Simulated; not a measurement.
# H2SO (triplet): from Hartree-Fock to the top rungs at distance O1–H3 along a hydrogen transfer = 1.236 Å, cc-pVDZ, part 2 of 2

Gaussian basis; cc-pVDZ, core rule «outside noble gas», up to 6 orbitals frozen. The steps go on from the part before.

## (12) CASSCF and NEVPT4(SD), 14 electrons in 10 orbitals

Contents of in.yaml:

```yaml
crystal:
  periodic: [false, false, false]
  atoms:
    - {symbol: O, position_ang: [-0.912173, -0.231644, 0.000000]}
    - {symbol: H, position_ang: [-1.161482, 0.694932, 0.000000]}
    - {symbol: H, position_ang: [0.323827, -0.231644, 0.000000]}
    - {symbol: S, position_ang: [1.749827, -0.231644, 0.000000]}
basis:
  gaussian: {orbitals: cc-pVDZ}
magnetization: {spin_polarized: false, initial_magnetization: 2}
correlation: {method: fic_nevpt4_sd, electrons: outside_noble_gas, active_space: {window: {electrons: 14, orbitals: 10}, shells: [{species: H, l: s, shell: 1}, {species: O, l: s, shell: 2}, {species: O, l: p, shell: 2}, {species: S, l: s, shell: 3}, {species: S, l: p, shell: 3}]}}
```

Launch:

```
> dft run in.yaml --threads 1 --pin off --events-out ev --progress --plain --max-ram 2393MiB
```

What it wrote, shortened:

```text
Functional definition: HF
  name "HF"
  cite "Fock, Z. Phys. 61, 126 (1930) doi:10.1007/BF01340294"
  parent pbe
[...]
744 factors; integrals over basis functions are off by at most 2.2e-7 eV
[...]
mean field -12882.92742163 eV, -473.4388503830 hartree, gradient 1.5e-6 eV, S^2 2.000000; 17 other end points of the search recorded, 0 dependent functions left out
reference -12882.92742163 eV, -473.4388503830 hartree; 14, 12 occupied and 28, 30 virtual orbitals, 744 factors
state -12884.74652163 eV, -473.5057010749 hartree
state -12884.74652163 eV, -473.5057010749 hartree; corrected -12892.28911731 eV, -473.7828863536 hartree
Total energy: -12892.28911731 eV, -473.7828863536 hartree
Checks for a lower state left out: starts, orbital_swaps
```

Run time: 7.5 s. Hardware: 1 thread of Arm Neoverse V2, shared host; peak memory 0.54 GiB.

From the report: 7,168 determinants; active occupations 2.00, 2.00, 2.00, 2.00, 1.98, 1.96, 1.01, 1.00, 0.04, 0.02.

## (13) CASSCF and NEVPT2, 14 electrons in 10 orbitals

Contents of in.yaml:

```yaml
crystal:
  periodic: [false, false, false]
  atoms:
    - {symbol: O, position_ang: [-0.912173, -0.231644, 0.000000]}
    - {symbol: H, position_ang: [-1.161482, 0.694932, 0.000000]}
    - {symbol: H, position_ang: [0.323827, -0.231644, 0.000000]}
    - {symbol: S, position_ang: [1.749827, -0.231644, 0.000000]}
basis:
  gaussian: {orbitals: cc-pVDZ}
magnetization: {spin_polarized: false, initial_magnetization: 2}
correlation: {method: sc_nevpt2, electrons: outside_noble_gas, active_space: {window: {electrons: 14, orbitals: 10}, shells: [{species: H, l: s, shell: 1}, {species: O, l: s, shell: 2}, {species: O, l: p, shell: 2}, {species: S, l: s, shell: 3}, {species: S, l: p, shell: 3}]}}
```

The command is unchanged.

What it wrote, shortened:

```text
Functional definition: HF
  name "HF"
  cite "Fock, Z. Phys. 61, 126 (1930) doi:10.1007/BF01340294"
  parent pbe
[...]
744 factors; integrals over basis functions are off by at most 2.2e-7 eV
[...]
mean field -12882.92742163 eV, -473.4388503830 hartree, gradient 1.5e-6 eV, S^2 2.000000; 17 other end points of the search recorded, 0 dependent functions left out
reference -12882.92742163 eV, -473.4388503830 hartree; 14, 12 occupied and 28, 30 virtual orbitals, 744 factors
state -12884.74652163 eV, -473.5057010749 hartree
state -12884.74652163 eV, -473.5057010749 hartree; corrected -12891.01441165 eV, -473.7360417847 hartree
Total energy: -12891.01441165 eV, -473.7360417847 hartree
Checks for a lower state left out: starts, orbital_swaps
```

Run time: 5.5 s. Hardware: 1 thread of Arm Neoverse V2, shared host.

From the report: 7,168 determinants; active occupations 2.00, 2.00, 2.00, 2.00, 1.98, 1.96, 1.01, 1.00, 0.04, 0.02.

## (14) How many determinants matter

Natural occupations of the CASSCF valence state about the gap (report; correlated orbitals 4 to 10): 1.996, 1.976, 1.961, 1.005, 1.003, 0.040, 0.025. The count of effectively unpaired electrons, Σ n²(2 − n)², is 2.02; a single determinant of this spin has 2.

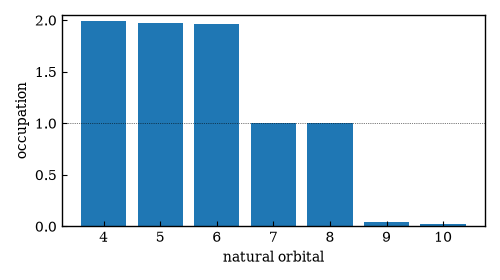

Natural occupations of the CASSCF valence state.

## (15) All levels against the top one

The yardstick is UCCSDT(Q), where the cluster series has nearly closed. Rows without a time come out of other runs: HF, MP2 and CCSD of CCSD(T), CCSDT of CCSDT(Q), CASSCF and MRCISD of the multireference runs.

Differences are taken before rounding.

| method | energy from the lowest RHF (kJ/mol) | from UCCSDT(Q) (kJ/mol) | time |
| --- | --- | --- | --- |
| RHF | 0.0 | +914.4 |  |
| UHF | -41.8 | +872.6 |  |
| RMP2 | -803.8 | +110.6 |  |
| UMP2 | -800.0 | +114.3 |  |
| CISD | -810.8 | +103.5 | 6 s |
| RCCSD | -890.3 | +24.1 |  |
| UCCSD | -891.8 | +22.6 |  |
| RCCSD(T) | -909.7 | +4.6 | 11 s |
| UCCSD(T) | -909.8 | +4.6 | 7 s |
| BCCD(T) | -910.0 | +4.3 | 11 s |
| RCCSDT | -912.1 | +2.3 |  |
| UCCSDT | -912.3 | +2.1 |  |
| RCCSDT(Q) | -914.4 | 0.0 | 50 s |
| UCCSDT(Q) | -914.4 | 0 | 40 s |
| CASSCF pair | -78.3 | +836.1 |  |
| NEVPT2 pair | -819.8 | +94.6 | 3.6 s |
| MRCISD pair | -830.3 | +84.1 |  |
| MRCISD+Q pair | -901.6 | +12.8 | 4.1 s |
| CASSCF valence | -175.5 | +738.8 |  |
| NEVPT2 valence | -780.3 | +134.1 | 5.5 s |
| NEVPT4(SD) valence | -903.3 | +11.1 | 7.5 s |
| MRCISD valence | -851.5 | +62.9 |  |
| MRCISD+Q valence | -908.6 | +5.8 | 8.5 s |

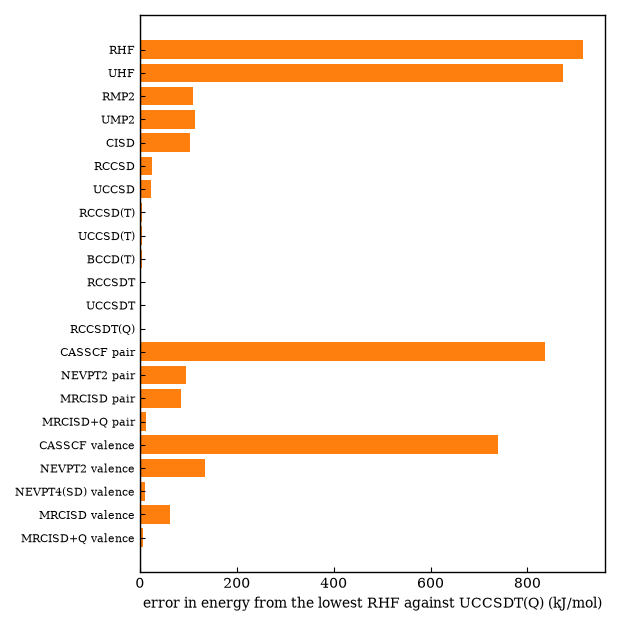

Deviations from UCCSDT(Q), method by method.

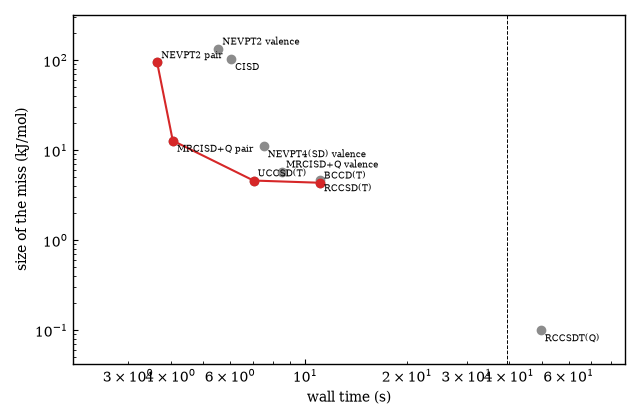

Accuracy for the time spent; red marks the levels that beat every quicker one drawn (of those quicker than the yardstick), and the dashed line is the time of UCCSDT(Q). Misses under 0.1 kJ/mol are drawn at that value. Times are from a shared host.

## (16) Outcome

This closing draws on all 2 parts.

```
                         quantity                      value
   UCCSDT(Q) below the RHF energy                 -9.4768 eV
              RMP2 from UCCSDT(Q)              +110.6 kJ/mol
              UMP2 from UCCSDT(Q)              +114.3 kJ/mol
             RCCSD from UCCSDT(Q)               +24.1 kJ/mol
          RCCSD(T) from UCCSDT(Q)                +4.6 kJ/mol
          UCCSD(T) from UCCSDT(Q)                +4.6 kJ/mol
         RCCSDT(Q) from UCCSDT(Q)                 0.0 kJ/mol
       NEVPT2 pair from UCCSDT(Q)               +94.6 kJ/mol
     MRCISD+Q pair from UCCSDT(Q)               +12.8 kJ/mol
    NEVPT2 valence from UCCSDT(Q)              +134.1 kJ/mol
levels within 1 kcal/mol (43 meV)  RCCSDT, UCCSDT, RCCSDT(Q)
                    T1 diagnostic                      0.041
   effectively unpaired electrons                       2.02
```

RCCSD(T) misses by +4.6 kJ/mol, 0.5 % of the correlation energy. The occupations are near whole numbers, but T1 = 0.041 shows that the orbitals relax strongly. Of the multireference levels listed MRCISD+Q valence comes nearest in total energy (+5.8 kJ/mol), which doesn't show that its space is the better one. These misses are within one basis, not against nature; the frozen cores of restricted and unrestricted runs differ, which can shift their rows.

For cost: BCCD(T) gets within 4.3 kJ/mol in 11 s, where UCCSDT(Q) took 40 s; the quickest level in the cost chart, NEVPT2 pair, takes 3.6 s and misses by 94.6 kJ/mol.
